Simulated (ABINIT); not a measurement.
LaP: optical-spectrum calculation (part 1 of 2)

The run: optical-spectrum calculation of LaP (Fm-3m, 2 atoms in the cell). Method and program: Kohn-Sham DFT of a periodic cell, LDA, HGH LDA semicore, no spin polarisation (ABINIT 10.8.3).

The structure derives from an entry of the Crystallography Open Database.

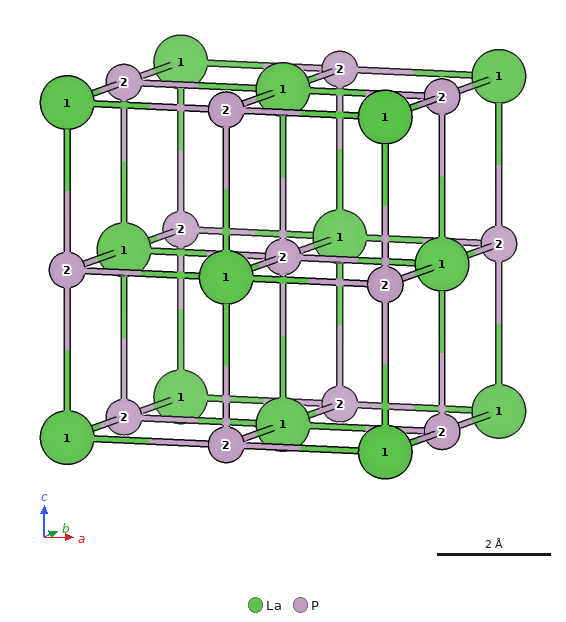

*The input geometry (ball-and-stick view of the cell 4 times as large as that of the calculation, set on its symmetry axes, seen slightly off an axis; atoms are numbered from 1 in the order of the input). An atom can appear more than once, as a periodic image.*

Near neighbours in the periodic cell (some may lie outside the picture): La has 6 P at 3.01 Å; P has 6 La at 3.01 Å.

Input file
```
ndtset 3

pp_dirpath "./"
pseudos "La_sc.hgh, P.hgh"

acell 3*1.0
rprim
     0.0000000000     5.6927999504     5.6927999504
     5.6927999504     0.0000000000     5.6927999504
     5.6927999504     5.6927999504     0.0000000000
ntypat 2
znucl 57 15
natom 2
typat 1 2
xred
            0.0            0.0            0.0
            1/2            1/2            1/2

ecut 31.0

ngkpt 6 6 6
nshiftk 4
shiftk
     0.5000000000     0.5000000000     0.5000000000
     0.5000000000     0.0000000000     0.0000000000
     0.0000000000     0.5000000000     0.0000000000
     0.0000000000     0.0000000000     0.5000000000
istwfk *1

ixc 7

occopt 3
tsmear 0.00183747

nstep 80

iomode 3
prteig 0
prtebands 0

nband1 15
tolvrs1 1.0e-12
prtden1 1
prtwf1 0
kptopt1 1

iscf2 -3
getden2 1
nband2 24
nbdbuf2 4
tolwfr2 1.0e-12
nstep2 120
prtden2 0
kptopt2 1

optdriver3 8
wfk_task3 "wfk_optics_fullbz"
getwfk3 2
nband3 20
kptopt3 1
prtevk3 1
inclvkb3 2
```

File optic.abi
```
&FILES
 ddkfile_1 = 'runo_DS3_1_EVK.nc',
 ddkfile_2 = 'runo_DS3_2_EVK.nc',
 ddkfile_3 = 'runo_DS3_3_EVK.nc',
 wfkfile = 'runo_DS3_WFK.nc'
/
&PARAMETERS
 broadening = 0.001837,
 domega = 0.002,
 maxomega = 0.8,
 scissor = 0.000000,
 tolerance = 0.002
/
&COMPUTATIONS
 num_lin_comp = 1,
 lin_comp = 11,
 num_nonlin_comp = 0
/
```

Command:
```bash
abinit run.abi > log 2>&1
optic optic.abi > optic.log 2>&1
```

Log
```
.Version 10.8.3 of ABINIT
 DATASET    1 : space group Fm -3 m (#225); Bravais cF (face-center cubic)
================================================================================
 Values of the parameters that define the memory need for DATASET  1.
     intxc =       0    ionmov =       0      iscf =       7    lmnmax =       7
     lnmax =       7     mgfft =      45  mpssoang =       4    mqgrid =    3001
     natom =       2  nloc_mem =       1    nspden =       1   nspinor =       1
    nsppol =       1      nsym =      48    n1xccc =       0    ntypat =       2
    occopt =       3   xclevel =       1
       mpw =        3058          nfft =       91125          nkpt =          28
================================================================================
================================================================================

 DATASET    2 : space group Fm -3 m (#225); Bravais cF (face-center cubic)
================================================================================
 Values of the parameters that define the memory need for DATASET  2.
     intxc =       0    ionmov =       0      iscf =      -3    lmnmax =       7
     lnmax =       7     mgfft =      45  mpssoang =       4    mqgrid =    3001
     natom =       2  nloc_mem =       1    nspden =       1   nspinor =       1
    nsppol =       1      nsym =      48    n1xccc =       0    ntypat =       2
    occopt =       3   xclevel =       1
       mpw =        3058          nfft =       91125          nkpt =          28
================================================================================
================================================================================

 DATASET    3 : space group Fm -3 m (#225); Bravais cF (face-center cubic)
================================================================================
 Values of the parameters that define the memory need for DATASET  3.
     intxc =       0    ionmov =       0      iscf =       7    lmnmax =       7
     lnmax =       7     mgfft =      45  mpssoang =       4    mqgrid =    3001
     natom =       2  nloc_mem =       1    nspden =       1   nspinor =       1
    nsppol =       1      nsym =      48    n1xccc =       0    ntypat =       2
    occopt =       3   xclevel =       1
       mpw =        3058          nfft =       91125          nkpt =          28
================================================================================
================================================================================

--------------------------------------------------------------------------------
------------- Echo of variables that govern the present computation ------------
--------------------------------------------------------------------------------
 -outvars: echo values of preprocessed input variables --------
            acell      1.0000000000E+00  1.0000000000E+00  1.0000000000E+00 Bohr
              amu      1.38905500E+02  3.09737620E+01
             ecut      3.10000000E+01 Hartree
           getden1          0
           getden2          1
           getden3          0
           getwfk1          0
           getwfk2          0
           getwfk3          2
             iscf1          7
             iscf2         -3
             iscf3          7
              ixc           7
           jdtset        1    2    3
         kptrlatt        6   -6    6     -6    6    6     -6   -6    6
          kptrlen      6.83135994E+01
            natom           2
            nband1         15
            nband2         24
            nband3         20
           nbdbuf1          0
           nbdbuf2          4
           nbdbuf3          0
           ndtset           3
            ngfft          45      45      45
             nkpt          28
            nstep1         80
            nstep2        120
            nstep3         80
             nsym          48
           ntypat           2
           occopt           3
        optdriver1          0
        optdriver2          0
        optdriver3          8
           prtden1          1
           prtden2          0
           prtden3          1
        prtebands           0
           prteig           0
           prtevk1          0
           prtevk2          0
           prtevk3          1
            prtwf1          0
            prtwf2          1
            prtwf3          1
            rprim      0.0000000000E+00  5.6927999504E+00  5.6927999504E+00
                       5.6927999504E+00  0.0000000000E+00  5.6927999504E+00
                       5.6927999504E+00  5.6927999504E+00  0.0000000000E+00
           shiftk      5.00000000E-01  5.00000000E-01  5.00000000E-01
          spgroup         225
           tolvrs1     1.00000000E-12
           tolvrs2     0.00000000E+00
           tolvrs3     0.00000000E+00
           tolwfr1     0.00000000E+00
           tolwfr2     1.00000000E-12
           tolwfr3     0.00000000E+00
           tsmear      1.83747000E-03 Hartree
            typat      1  2
         wfk_task1          0
         wfk_task2          0
         wfk_task3          7
           xangst      0.0000000000E+00  0.0000000000E+00  0.0000000000E+00
                       3.0124999979E+00  3.0124999979E+00  3.0124999979E+00
            xcart      0.0000000000E+00  0.0000000000E+00  0.0000000000E+00
                       5.6927999504E+00  5.6927999504E+00  5.6927999504E+00
             xred      0.0000000000E+00  0.0000000000E+00  0.0000000000E+00
                       5.0000000000E-01  5.0000000000E-01  5.0000000000E-01
            znucl       57.00000   15.00000

================================================================================

 chkinp: Checking input parameters for consistency, jdtset=   1.

 chkinp: Checking input parameters for consistency, jdtset=   2.

 chkinp: Checking input parameters for consistency, jdtset=   3.

================================================================================
== DATASET  1 ==================================================================

--- !DatasetInfo
iteration_state: {dtset: 1, }
dimensions: {natom: 2, nkpt: 28, mband: 15, nsppol: 1, nspinor: 1, nspden: 1, mpw: 3058, }
cutoff_energies: {ecut:  31.0, pawecutdg:  -1.0, }
electrons: {nelect:   1.60000000E+01, charge:   0.00000000E+00, occopt:   3.00000000E+00, tsmear:   1.83747000E-03, }
meta: {optdriver: 0, ionmov: 0, optcell: 0, iscf: 7, paral_kgb: 0, }
...

 Exchange-correlation functional for the present dataset will be:
  LDA: Perdew-Wang 92 LSD fit to Ceperley-Alder data - ixc=7
  J.P.Perdew and Y.Wang, PRB 45, 13244 (1992)

 Real(R)+Recip(G) space primitive vectors, cartesian coordinates (Bohr,Bohr^-1):
 R(1)=  0.0000000  5.6928000  5.6928000  G(1)= -0.0878302  0.0878302  0.0878302
 R(2)=  5.6928000  0.0000000  5.6928000  G(2)=  0.0878302 -0.0878302  0.0878302
 R(3)=  5.6928000  5.6928000  0.0000000  G(3)=  0.0878302  0.0878302 -0.0878302
 Unit cell volume ucvol=  3.6898419E+02 bohr^3
 Angles (23,13,12)=  6.00000000E+01  6.00000000E+01  6.00000000E+01 degrees

 getcut: wavevector=  0.0000  0.0000  0.0000  ngfft=  45  45  45
         ecut(hartree)=     31.000   => boxcut(ratio)=   2.18055

--- Pseudopotential description ------------------------------------------------
- pspini: atom type   1  psp file is ./La_sc.hgh
  57.00000  11.00000     10605                znucl, zion, pspdat
    3    1    3    0      2001   0.00000      pspcod,pspxc,lmax,lloc,mmax,r2well

 pspatm : COMMENT -
  the projectors are not normalized,
  so that the KB energies are not consistent with
  definition in PRB44, 8503 (1991).
  However, this does not influence the results obtained hereafter.

- pspini: atom type   2  psp file is ./P.hgh
  15.00000   5.00000     10605                znucl, zion, pspdat
    3    1    1    0      2001   0.00000      pspcod,pspxc,lmax,lloc,mmax,r2well

 pspatm : COMMENT -
  the projectors are not normalized,
  so that the KB energies are not consistent with
  definition in PRB44, 8503 (1991).
  However, this does not influence the results obtained hereafter.

   8.73667618E+02                                ecore*ucvol(ha*bohr**3)
--------------------------------------------------------------------------------

================================================================================

--- !BeginCycle
iteration_state: {dtset: 1, }
solver: {iscf: 7, nstep: 80, nline: 4, wfoptalg: 0, }
tolerances: {tolvrs: 1.00E-12, }
...

     iter   Etot(hartree)      deltaE(h)  residm     vres2
 ETOT  1  -37.883154260880    -3.788E+01 6.203E-02 6.288E+03
 ETOT  2  -38.414483573806    -5.313E-01 5.458E-02 5.166E+02
 ETOT  3  -38.478832635684    -6.435E-02 8.241E-03 3.760E+01
 ETOT  4  -38.483114936740    -4.282E-03 2.837E-03 3.160E-01
 ETOT  5  -38.483167357560    -5.242E-05 1.790E-03 2.456E-03
 ETOT  6  -38.483168653415    -1.296E-06 5.526E-04 6.939E-04
 ETOT  7  -38.483168834571    -1.812E-07 5.352E-04 6.563E-05
 ETOT  8  -38.483168854299    -1.973E-08 4.358E-04 1.730E-05
 ETOT  9  -38.483168858076    -3.777E-09 2.920E-04 1.309E-07
 ETOT 10  -38.483168858289    -2.122E-10 3.230E-04 8.453E-08
 ETOT 11  -38.483168858325    -3.597E-11 2.053E-04 2.532E-09
 ETOT 12  -38.483168858331    -5.919E-12 2.168E-04 4.277E-11
 ETOT 13  -38.483168858330     5.684E-13 1.323E-04 1.334E-10
 ETOT 14  -38.483168858330    -2.416E-13 1.355E-04 1.982E-13

 At SCF step   14       vres2   =  1.98E-13 < tolvrs=  1.00E-12 =>converged.

 Cartesian components of stress tensor (hartree/bohr^3)
  sigma(1 1)=  1.16486968E-04  sigma(3 2)=  0.00000000E+00
  sigma(2 2)=  1.16486968E-04  sigma(3 1)=  0.00000000E+00
  sigma(3 3)=  1.16486968E-04  sigma(2 1)=  0.00000000E+00
```

Time and hardware: the ABINIT run behind this (2 atoms in its input) needed 4 min (wall time) on one thread of Arm Neoverse V2. The host was shared with other jobs, which can slow a run.
